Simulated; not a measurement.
**CoCl2: energy against total moment**

Wanted: the fixed-spin-moment curve of CoCl2 at one geometry. The cell (3 atoms) is CoCl$_{2}$ in the deposited crystal structure (space group R-3m). Source: COD entry 9014719, which need not be the ambient phase.

Method: DFT PBE+U, PAW, plane waves, scalar-relativistic; U − J = 2.5 eV on Co d.

### Step 1. Starting point

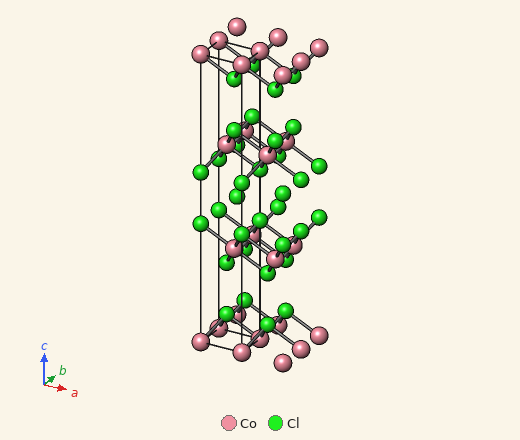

The starting structure, seen slightly off an axis (cobalt pink, chlorine green). 2×2×1 cells are drawn. Atoms on the faces are drawn again on the opposite ones. The cell drawn here is the conventional one.

Coordinates:

```cif
data_structure
_symmetry_space_group_name_H-M 'P 1'
_symmetry_Int_Tables_number 1
_cell_length_a 6.1392
_cell_length_b 6.1392
_cell_length_c 6.1392
_cell_angle_alpha 33.641
_cell_angle_beta 33.641
_cell_angle_gamma 33.641
_cell_volume 63.26
loop_
_atom_site_label
_atom_site_type_symbol
_atom_site_fract_x
_atom_site_fract_y
_atom_site_fract_z
_atom_site_occupancy
Co1 Co 0.00000 0.00000 0.00000 1
Cl1 Cl 0.58913 0.58913 0.58913 1
Cl2 Cl 0.41087 0.41087 0.41087 1
```

Atoms are counted from 1 in the order of input.yaml (Cl3 and so on).

Each fixed run starts with its moment spread in parallel over the d and f atoms; the search for lower states is off.

Site moments are integrals over atomic spheres and don't add up to the total.

### Step 2. Usual moment, free total moment

input.yaml

```yaml
crystal:
  lattice:
    - [1.77650038, 1.02566297, 5.78633]
    - [-1.77650038, 1.02566297, 5.78633]
    - [0.0, -2.05132594, 5.78633]
  atoms:
    - { symbol: Co, position: [0.0, 0.0, 0.0], spin: 3.0 }
    - { symbol: Cl, position: [0.58913333, 0.58913333, 0.58913333] }
    - { symbol: Cl, position: [0.41086667, 0.41086667, 0.41086667] }
magnetization:
  spin_polarized: true
hamiltonian:
  xc: pbe
  pseudopotentials: { kind: paw }
  hubbard: { sites: [{ species: Co, l: d, u_eff: 2.5 }] }
basis:
  ecutwfc: 420
kpoints:
  mp_grid: { grid: [8, 8, 8] }
scf:
  occupations: { method: fermi_dirac, width: 0.05 }
  lower_state_search: "off"
output:
  forces: true
  stress: true
```

Log:

```text
basis.fft_grid_basis auto: the FFT boxes are laid along the combinations [[1, 0, -1], [0, 1, -1], [0, 0, 1]] of the cell's own vectors, 3.553, 3.553 and 6.139 Å long. The dense box has 24×24×45 points. Along the cell's own vectors, as sized, it would have 45×45×45, 3.52 times as many. [...]
Co: projections on atomic orbitals take those of the free atom [Ne] 3s2 3p6 3d7 4s2, of charge +0.00 (hamiltonian.pseudopotentials.projection_atoms); the dataset's partial waves leave at most 1.4e-6 of an orbital's norm unspanned inside its sphere
Cl: projections on atomic orbitals take those of the free atom [Ne] 3s2 3p5, of charge +0.00 (hamiltonian.pseudopotentials.projection_atoms); the dataset's partial waves leave at most 2.1e-7 of an orbital's norm unspanned inside its sphere
Engine: dft, aarch64-unknown-linux-gnu
Pseudopotentials: kind: paw
Pseudopotential: Co, paw, valence charge 17, recommended cutoff 420 eV (normal), Co.paw
Pseudopotential: Cl, paw, valence charge 7, recommended cutoff 420 eV (normal), Cl.paw
Functional definition: PBE
  parameter kappa = 0.804
  parameter beta = 0.06672455060314922
  exchange = pbe_x(kappa = kappa, mu = beta*pi^2/3)
  correlation = pbe_c(beta = beta)
Crystal: 3 atoms, lattice volume = 63.259 Å³
Basis set: ecut = 420 eV, 1219 PW (Γ), FFT grids on a1−a3, a2−a3, a3, exchange–correlation on 48×48×90 points (8 copies of the dense FFT grid, shifted against one another)
Bands: 21, of which v1, the nominal top of the filled ones, is band 16 counted from 1 (15 counted from 0)
Symmetry: 12 space group operations
Space group: R-3m (ITA 166), of the structure as read, at distance tolerance 4.0e-5 Å
Magnetic group: BNS 166.97 (UNI 1327), of the structure as read, at distance tolerance 4.0e-5 Å
k-points: 65 of 512
Non-local potential: Co, projectors of the file, l = 0: 3, l = 1: 2, l = 2: 3, l = 3: 1
Non-local potential: Cl, projectors of the file, l = 0: 2, l = 1: 2, l = 2: 2
PAW form: soft (Blöchl's): semilocal exchange-correlation on the pseudo side does not see the compensation charge
PAW one-centre angular grid: Co, 590 points (default); XC on 64 Gauss nodes
PAW one-centre angular grid: Cl, 110 points (default); XC on 64 Gauss nodes
Initial density: superposition of atomic densities (chi_scale 0.1, normalization cell, long waves kept (reshape's long-wave potential 0.23 eV rms))
Starting moments: Σ|m| = 3 μB on 1 of 3 sites
Initial wavefunctions: pseudopotential atomic-orbital guess
Functional: x = pbe(κ = 0.804, μ = 0.2195149727645171), c = pbe(β = 0.06672455060314922)
SCF iter   1: F=—  HF=-7297.559338 eV  |F-HF|=—  |Δ(HF+E_count)|=         —  Δρ=3.66e-1 (↑7.01e-2 ↓3.66e-1)  dr2=1.16e2  dr2_m=1.40e1  M=0.557 μB ∫|m|=0.560 μB  β_m=0.30  ethr=3.10e-3  ⟨swp⟩=5.9  Hψ=12603  notcnv=0
preconditioner: auto → Kerker (q_TF=auto, 2.423 Å⁻¹)  [metal: Δε(μ)=0.007 eV  Ē_g=12.115 eV  σ=0.050 eV  W_gap=0.04  n_scr=16 (ndim 8)  ℏωp=22.4 eV  f_vac=0.107  D(μ)=2.98/eV (n_scr^D=28)]
spin=Collinear: Kerker preconditioning applied to the charge; magnetization (m = ρ↑ − ρ↓) channel mixes plain (no charge-response kernel on spin).
SCF iter   2: F=—  HF=-7286.790189 eV  |F-HF|=—  |Δ(HF+E_count)|=    1.08e1  Δρ=8.33e-2 (↑8.33e-2 ↓7.57e-2)  dr2=6.23e0  dr2_m=1.36e-1  M=3.000 μB ∫|m|=3.017 μB  β_m=0.30  ethr=3.10e-3  ⟨swp⟩=3.9  Hψ=8348  notcnv=0
SCF iter   3: F=—  HF=-7285.457955 eV  |F-HF|=—  |Δ(HF+E_count)|=    1.33e0  Δρ=3.74e-2 (↑3.58e-2 ↓3.74e-2)  dr2=1.43e0  dr2_m=1.90e-1  M=3.000 μB ∫|m|=3.009 μB  β_m=0.30  ethr=3.10e-3  ⟨swp⟩=2.9  Hψ=6700  notcnv=0
Mixer restart at iter 3: flushing history
spin-set hold released at iteration 3 (the charge has settled, or the pull on large starting moments outlasts its swing): the magnetisation degrees of freedom join the quasi-Newton model from the next iteration; the mixer history was flushed
SCF iter   4: F=—  HF=-7285.563664 eV  |F-HF|=—  |Δ(HF+E_count)|=   1.06e-1  Δρ=3.63e-2 (↑1.88e-2 ↓3.63e-2)  dr2=9.62e-1  dr2_m=2.01e-1  M=3.000 μB ∫|m|=3.012 μB  β_m=0.65  ethr=3.10e-3  ⟨swp⟩=2.0  Hψ=5071  notcnv=0  defer=103
SCF iter   5: F=—  HF=-7286.118646 eV  |F-HF|=—  |Δ(HF+E_count)|=   5.55e-1  Δρ=1.83e-2 (↑8.85e-3 ↓1.83e-2)  dr2=3.56e-1  dr2_m=2.28e-2  M=3.000 μB ∫|m|=3.023 μB  β_m=0.80  ethr=3.10e-3  ⟨swp⟩=3.2  Hψ=4860  notcnv=0  defer=104
SCF iter   6: F=—  HF=-7286.199374 eV  |F-HF|=—  |Δ(HF+E_count)|=   8.07e-2  Δρ=1.31e-2 (↑2.62e-3 ↓1.31e-2)  dr2=7.79e-2  dr2_m=2.37e-2  M=3.000 μB ∫|m|=3.026 μB  β_m=0.90  ethr=1.15e-3  ⟨swp⟩=2.5  Hψ=5769  notcnv=0  defer=115
SCF iter   7: F=—  HF=-7286.222806 eV  |F-HF|=—  |Δ(HF+E_count)|=   2.34e-2  Δρ=4.89e-3 (↑1.52e-3 ↓4.89e-3)  dr2=2.94e-2  dr2_m=2.84e-3  M=3.000 μB ∫|m|=3.024 μB  β_m=0.95  ethr=2.51e-4  ⟨swp⟩=2.3  Hψ=3982  notcnv=0  defer=115
SCF iter   8: F=—  HF=-7286.226803 eV  |F-HF|=—  |Δ(HF+E_count)|=   4.00e-3  Δρ=1.58e-3 (↑8.56e-4 ↓1.58e-3)  dr2=4.32e-3  dr2_m=1.29e-4  M=3.000 μB ∫|m|=3.023 μB  β_m=0.94  ethr=9.48e-5  ⟨swp⟩=2.0  Hψ=4709  notcnv=0  defer=115
SCF iter   9: F=—  HF=-7286.227570 eV  |F-HF|=—  |Δ(HF+E_count)|=   7.68e-4  Δρ=1.06e-3 (↑4.34e-4 ↓1.06e-3)  dr2=5.49e-4  dr2_m=1.49e-4  M=3.000 μB ∫|m|=3.024 μB  β_m=0.97  ethr=1.39e-5  ⟨swp⟩=2.2  Hψ=4683  notcnv=0  defer=115
SCF iter  10: F=—  HF=-7286.228027 eV  |F-HF|=—  |Δ(HF+E_count)|=   4.57e-4  Δρ=5.30e-4 (↑3.25e-4 ↓5.30e-4)  dr2=3.22e-4  dr2_m=1.73e-5  M=3.000 μB ∫|m|=3.023 μB  β_m=0.98  ethr=1.77e-6  ⟨swp⟩=2.0  Hψ=5040  notcnv=0  defer=115
SCF iter  11: F=—  HF=-7286.228248 eV  |F-HF|=—  |Δ(HF+E_count)|=   2.21e-4  Δρ=1.32e-4 (↑6.36e-5 ↓1.32e-4)  dr2=2.03e-5  dr2_m=1.21e-6  M=3.000 μB ∫|m|=3.023 μB  β_m=0.99  ethr=1.04e-6  ⟨swp⟩=2.0  Hψ=3959  notcnv=0  defer=115
SCF iter  12: F=—  HF=-7286.228266 eV  |F-HF|=—  |Δ(HF+E_count)|=   1.73e-5  Δρ=1.50e-5 (↑7.08e-6 ↓1.50e-5)  dr2=1.51e-7  dr2_m=2.63e-8  M=3.000 μB ∫|m|=3.023 μB  β_m=1.00  ethr=6.56e-8  ⟨swp⟩=2.0  Hψ=4296  notcnv=0  defer=115
iter 13 met the thresholds in force, and the SCF goes on: an eigenvalue changes by 0.58 meV, over its tolerance of 0.50 meV (output.eigenvalues, Limitations)
SCF iter  13: F=-7286.228266 eV  HF=-7286.228266 eV  |F-HF|=8.04e-9  |Δ(HF+E_count)|=   1.81e-7  Δρ=5.95e-6 (↑1.95e-6 ↓5.95e-6)  dr2=2.21e-8  dr2_m=4.35e-9  M=3.000 μB ∫|m|=3.023 μB  β_m=1.00  ethr=3.23e-10  ⟨swp⟩=4.0  Hψ=8679  notcnv=0
iter 14 met the thresholds in force, and the SCF goes on: an eigenvalue changes by 0.08 meV, over its tolerance of 0.06 meV (output.eigenvalues, Limitations)
SCF iter  14: F=-7286.228266 eV  HF=-7286.228266 eV  |F-HF|=1.45e-9  |Δ(HF+E_count)|=   1.74e-8  Δρ=1.27e-6 (↑7.47e-7 ↓1.27e-6)  dr2=1.97e-9  dr2_m=8.48e-11  M=3.000 μB ∫|m|=3.023 μB  β_m=1.00  ethr=7.14e-11  ⟨swp⟩=1.7  Hψ=8104  notcnv=0
Mixer restart at iter 14: flushing history
SCF iter  15: F=-7286.228266 eV  HF=-7286.228266 eV  |F-HF|=6.52e-9  |Δ(HF+E_count)|=   3.56e-9  Δρ=2.00e-6 (↑1.15e-6 ↓2.00e-6)  dr2=7.12e-9  dr2_m=1.41e-10  M=3.000 μB ∫|m|=3.023 μB  ethr=6.35e-12  ⟨swp⟩=1.0  Hψ=7879  notcnv=0
SCF 1 converged in 15 iterations: F = -7286.228266 eV  dr2 = 7.12e-9
SCF converged after 15 iterations
an eigenvalue changed by more than its tolerance at an iteration that met the thresholds in force, so the SCF went on 2 times, its first undamped step at iteration 14: the last check found none over its tolerance
Magnetization: 3.0000 μB (17.0000 up, 14.0000 down)
Absolute magnetization: 3.0213 μB (∫|ρ↑−ρ↓|, with the PAW one-centre terms)
Spin contamination: 0.0043 ħ² per cell (⟨S²⟩ above its minimum at these occupations)
Per-site moments (μB) at R_I (Å): [(2.592642520091969, 1.0120455315604058), (0.13666100347066149, 1.0120455315604058), (0.13666100347066146, 1.012045531560406)]
Free energy (F): -7286.228266 eV
Harris-Foulkes:  -7286.228266 eV  (|F-HF|=6.52e-9)
Internal energy: -7286.228266 eV  (E = F + TS)
E sigma→0 (E₀):  -7286.228266 eV
Fermi energy:    5.576694 eV
--- Per-component energies (eV) ---
  E_band       = -499.841297
  E_kinetic    = 764.270569
  E_local      = -5382.185523  (includes V_loc(G=0)·N_el)
  E_nonlocal   = 522.093179
  E_hartree    = 2266.836110
  E_xc         = -368.904976
  E_vxc        = -443.361627  (∫ρ·V_xc dr)
  E_hubbard    = 0.447088  (on-site DFT+U / exact-exchange correction)
  E_vhub       = -8.300679  (the Hubbard potential's part of the band-sum identity)
  E_paw        = -2837.146639  (= ΣΔE_a)
  E_vpaw       = -486.036178  (= ΣTr[D̂ρ^β])
  E_aug_tail   = 0.000258  (compensation charges beyond the density's cutoff)
  E_ewald      = -2251.638332
  E_smearing   = -0.000000  (= −TS)
  E_closure    = -0.000000  (closes the sum)
  Σ components = -7286.228266   (vs F -7286.228266, Δ=0.00e0)
--- Forces (eV/Å), atoms counted from 1 ---
  atom   1  Co    -0.00000000     0.00000000     0.00000000
  atom   2  Cl     0.00000000     0.00000000     0.44031453
  atom   3  Cl    -0.00000000    -0.00000000    -0.44031453
  max |Σ_I F_I| component: 1.56e-17 eV/Å
--- Stress (GPa, compression-positive) ---
        1.256428       0.000000       0.000000
        0.000000       1.256428       0.000000
        0.000000       0.000000       4.064851
  P = ⅓ Tr σ = 2.1926 GPa (21.926 kbar)
Occupation matrices written to <dir>
```

Run time: 8.5 s. Hardware: 2 threads of an Arm CPU, shared host; peak memory 0.46 GiB.

Moments: Co1 2.59 μB; total 3.00 μB per cell.

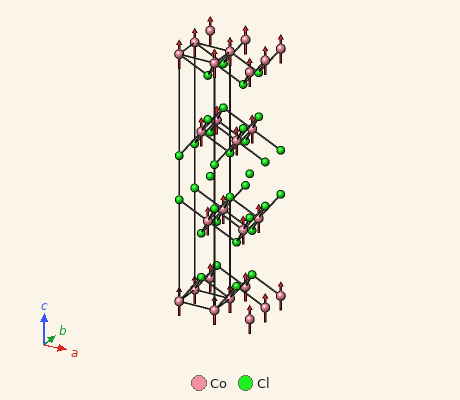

The site moments of this run as arrows (red and blue are opposite signs).

### Step 3. Total moment fixed at 1 μB

Edit input.yaml of step 2 so:

```diff
@@ -6,3 +6,3 @@
   atoms:
-    - { symbol: Co, position: [0.0, 0.0, 0.0], spin: 3.0 }
+    - { symbol: Co, position: [0.0, 0.0, 0.0], spin: 1.0 }
     - { symbol: Cl, position: [0.58913333, 0.58913333, 0.58913333] }
@@ -11,2 +11,4 @@
   spin_polarized: true
+  initial_magnetization: 1
+  spin_locking: { lock_magnetization: hard }
 hamiltonian:
@@ -22,2 +24,3 @@
   lower_state_search: "off"
+  max_iter: 150
 output:
```

Log:

```text
Warning: output.stress: scf.convergence.dr2_threshold = 1e-7 eV (the SCF's general default) is looser than the 3e-10 eV advised for a printed stress (1e-10 eV for each atom of the cell: 3). What an SCF threshold leaves in a stress goes as its square root, and in the free energy as the threshold itself, and one threshold admits the most on a small cell: of the crystals measured, under no hybrid functional and no lock of the moments, on runs that ended without the residual-converged pass, on stresses that held no estimate of that error, the worst erred by over 100 MPa in a component at 1e-7 eV an atom and by under 5 at 1e-10. Set scf.convergence.dr2_threshold to 3e-10 eV or tighter. The threshold is an SCF's pass mark: one that does not reach it within its budget of iterations ends unconverged, or closes short of it on a stop that the run arms, and scf.convergence.dr2_threshold's page says what that costs each kind of run
[... 14 lines as in an earlier run ...]
Bands: 20, of which v1, the nominal top of the filled ones, is band 16 counted from 1 (15 counted from 0)
[... 10 lines as in an earlier run ...]
Starting moments: Σ|m| = 1 μB on 1 of 3 sites
[... 2 lines as in an earlier run ...]
SCF iter   1: F=—  HF=-7300.329236 eV  |F-HF|=—  |Δ(HF+E_count)|=         —  Δρ=2.67e-1 (↑1.69e-1 ↓2.67e-1)  dr2=1.21e2  dr2_m=1.41e0  M=1.000 μB ∫|m|=1.002 μB  β_m=0.30  ethr=3.10e-3  ⟨swp⟩=5.7  Hψ=12142  notcnv=0
preconditioner: auto → Kerker (q_TF=auto, 2.423 Å⁻¹)  [metal: Δε(μ)=0.012 eV  Ē_g=10.691 eV  σ=0.050 eV  W_gap=0.06  n_scr=16 (ndim 8)  ℏωp=22.4 eV  f_vac=0.107  D(μ)=3.52/eV (n_scr^D=28)]
[... 1 line as in an earlier run ...]
SCF iter   2: F=—  HF=-7285.996471 eV  |F-HF|=—  |Δ(HF+E_count)|=    1.43e1  Δρ=8.37e-2 (↑5.83e-2 ↓8.37e-2)  dr2=4.76e0  dr2_m=1.43e-1  M=1.000 μB ∫|m|=1.013 μB  β_m=0.28  ethr=3.10e-3  ⟨swp⟩=3.8  Hψ=7773  notcnv=0
SCF iter   3: F=—  HF=-7285.103629 eV  |F-HF|=—  |Δ(HF+E_count)|=   8.93e-1  Δρ=3.97e-2 (↑2.44e-2 ↓3.97e-2)  dr2=2.81e0  dr2_m=1.21e-1  M=1.000 μB ∫|m|=1.021 μB  β_m=0.62  ethr=3.10e-3  ⟨swp⟩=2.0  Hψ=6246  notcnv=0
SCF iter   4: F=—  HF=-7285.367578 eV  |F-HF|=—  |Δ(HF+E_count)|=   2.64e-1  Δρ=2.85e-2 (↑2.69e-2 ↓2.85e-2)  dr2=1.26e0  dr2_m=4.00e-3  M=1.000 μB ∫|m|=1.226 μB  β_m=0.66  ethr=3.10e-3  ⟨swp⟩=3.4  Hψ=5944  notcnv=0
SCF iter   5: F=—  HF=-7285.317099 eV  |F-HF|=—  |Δ(HF+E_count)|=   5.05e-2  Δρ=1.82e-2 (↑9.94e-3 ↓1.82e-2)  dr2=3.64e-1  dr2_m=1.20e-2  M=1.000 μB ∫|m|=1.293 μB  β_m=0.83  ethr=3.10e-3  ⟨swp⟩=2.0  Hψ=3614  notcnv=0  defer=16
SCF iter   6: F=—  HF=-7285.290738 eV  |F-HF|=—  |Δ(HF+E_count)|=   2.64e-2  Δρ=9.81e-3 (↑9.81e-3 ↓2.55e-3)  dr2=7.21e-2  dr2_m=1.89e-2  M=1.000 μB ∫|m|=1.426 μB  β_m=0.91  ethr=1.18e-3  ⟨swp⟩=2.6  Hψ=5014  notcnv=0  defer=55
SCF iter   7: F=—  HF=-7285.298092 eV  |F-HF|=—  |Δ(HF+E_count)|=   7.35e-3  Δρ=2.16e-3 (↑1.95e-3 ↓2.16e-3)  dr2=1.63e-2  dr2_m=1.45e-4  M=1.000 μB ∫|m|=1.513 μB  β_m=0.87  ethr=2.32e-4  ⟨swp⟩=2.2  Hψ=3844  notcnv=0  defer=58
SCF iter   8: F=—  HF=-7285.297089 eV  |F-HF|=—  |Δ(HF+E_count)|=   1.00e-3  Δρ=2.71e-3 (↑2.16e-3 ↓2.71e-3)  dr2=5.98e-4  dr2_m=3.35e-3  M=1.000 μB ∫|m|=1.529 μB  β_m=0.94  ethr=5.26e-5  ⟨swp⟩=2.3  Hψ=3668  notcnv=0  defer=58
SCF iter   9: F=—  HF=-7285.299579 eV  |F-HF|=—  |Δ(HF+E_count)|=   2.49e-3  Δρ=1.41e-3 (↑8.88e-4 ↓1.41e-3)  dr2=1.34e-4  dr2_m=7.25e-4  M=1.000 μB ∫|m|=1.503 μB  β_m=0.97  ethr=1.93e-6  ⟨swp⟩=2.0  Hψ=4604  notcnv=0  defer=62
SCF iter  10: F=—  HF=-7285.300357 eV  |F-HF|=—  |Δ(HF+E_count)|=   7.79e-4  Δρ=5.78e-4 (↑5.78e-4 ↓3.67e-4)  dr2=1.55e-4  dr2_m=1.01e-4  M=1.000 μB ∫|m|=1.486 μB  β_m=0.98  ethr=4.34e-7  ⟨swp⟩=2.0  Hψ=4676  notcnv=0  defer=62
SCF iter  11: F=—  HF=-7285.300667 eV  |F-HF|=—  |Δ(HF+E_count)|=   3.10e-4  Δρ=3.22e-4 (↑3.22e-4 ↓2.40e-4)  dr2=5.86e-5  dr2_m=3.67e-5  M=1.000 μB ∫|m|=1.483 μB  β_m=0.99  ethr=4.34e-7  ⟨swp⟩=2.2  Hψ=4226  notcnv=0  defer=62
SCF iter  12: F=—  HF=-7285.301056 eV  |F-HF|=—  |Δ(HF+E_count)|=   3.89e-4  Δρ=2.39e-4 (↑2.39e-4 ↓2.24e-4)  dr2=6.39e-5  dr2_m=1.09e-5  M=1.000 μB ∫|m|=1.480 μB  β_m=1.00  ethr=1.89e-7  ⟨swp⟩=2.0  Hψ=4615  notcnv=0  defer=62
SCF iter  13: F=—  HF=-7285.301190 eV  |F-HF|=—  |Δ(HF+E_count)|=   1.34e-4  Δρ=9.85e-5 (↑9.85e-5 ↓9.45e-5)  dr2=9.88e-6  dr2_m=2.18e-7  M=1.000 μB ∫|m|=1.478 μB  β_m=1.00  ethr=1.89e-7  ⟨swp⟩=2.0  Hψ=4604  notcnv=0  defer=62
SCF iter  14: F=—  HF=-7285.301190 eV  |F-HF|=—  |Δ(HF+E_count)|=   3.39e-8  Δρ=1.25e-5 (↑9.93e-6 ↓1.25e-5)  dr2=3.33e-7  dr2_m=1.19e-8  M=1.000 μB ∫|m|=1.478 μB  β_m=1.00  ethr=3.19e-8  ⟨swp⟩=2.2  Hψ=4309  notcnv=0  defer=62
SCF iter  15: F=-7285.301190 eV  HF=-7285.301190 eV  |F-HF|=4.66e-8  |Δ(HF+E_count)|=   3.45e-7  Δρ=5.76e-6 (↑5.76e-6 ↓4.02e-6)  dr2=5.86e-8  dr2_m=1.18e-9  M=1.000 μB ∫|m|=1.478 μB  ethr=3.23e-10  ⟨swp⟩=4.0  Hψ=8984  notcnv=0
the last iteration of the SCF fills more bands at one k-point than at another: 15 at σ=↑ k=0 and 17 at σ=↑ k=19; 15 at every k-point of σ=↓ (a band counts as filled where it holds over half of its capacity, the bands of one level by their mean; [...]
SCF 1 converged in 15 iterations: F = -7285.301190 eV  dr2 = 5.86e-8
SCF converged after 15 iterations
Stability checked in part: among states of this total moment the steps that led to this state did not find it unstable. No probe was made; neither looks for a lower state of another moment (fixed_total_moment; see scf.lower_state_search)
Magnetization: 1.0000 μB (16.0000 up, 15.0000 down)
Absolute magnetization: 1.4757 μB (∫|ρ↑−ρ↓|, with the PAW one-centre terms)
Spin contamination: 0.2140 ħ² per cell (⟨S²⟩ above its minimum at these occupations)
Per-site moments (μB) at R_I (Å): [(1.1927529390657878, 1.0120455315604058), (-0.09858785245655696, 1.0120455315604058), (-0.09858785245655707, 1.012045531560406)]
Free energy (F): -7285.301190 eV
Harris-Foulkes:  -7285.301190 eV  (|F-HF|=4.66e-8)
Internal energy: -7285.274619 eV  (E = F + TS)
E sigma→0 (E₀):  -7285.287905 eV
Entropy (-TS):   -0.026571 eV (-8.857 meV/atom)
Fermi energy:    5.051151 (↑ 5.051151, ↓ 6.153956) eV
--- Per-component energies (eV) ---
  E_band       = -480.596825
  E_kinetic    = 765.875756
  E_local      = -5404.870443  (includes V_loc(G=0)·N_el)
  E_nonlocal   = 524.289221
  E_hartree    = 2287.507732
  E_xc         = -368.198295
  E_vxc        = -442.461439  (∫ρ·V_xc dr)
  E_hubbard    = 0.849227  (on-site DFT+U / exact-exchange correction)
  E_vhub       = -7.902160  (the Hubbard potential's part of the band-sum identity)
  E_paw        = -2839.089750  (= ΣΔE_a)
  E_vpaw       = -490.547240  (= ΣTr[D̂ρ^β])
  E_aug_tail   = 0.000265  (compensation charges beyond the density's cutoff)
  E_ewald      = -2251.638332
  E_smearing   = -0.026571  (= −TS)
  E_closure    = 0.000000  (closes the sum)
  Σ components = -7285.301190   (vs F -7285.301190, Δ=0.00e0)
--- Forces (eV/Å), atoms counted from 1 ---
  atom   1  Co    -0.00000000     0.00000000     0.00000000
  atom   2  Cl     0.00000000     0.00000000     0.88971620
  atom   3  Cl    -0.00000000    -0.00000000    -0.88971620
  max |Σ_I F_I| component: 1.85e-17 eV/Å
--- Stress (GPa, compression-positive) ---
       -4.335686      -0.000000       0.000000
       -0.000000      -4.335686      -0.000000
        0.000000      -0.000000      -1.438361
  P = ⅓ Tr σ = -3.3699 GPa (-33.699 kbar)
Occupation matrices written to <dir>
```

It took 6.7 s on 2 threads of an Arm CPU, shared host; peak memory 0.46 GiB.

Moments: Co1 1.19 μB; total 1.00 μB per cell; the free energy is 927 meV per cell above that of step 2.

[end of part 1 of 2]
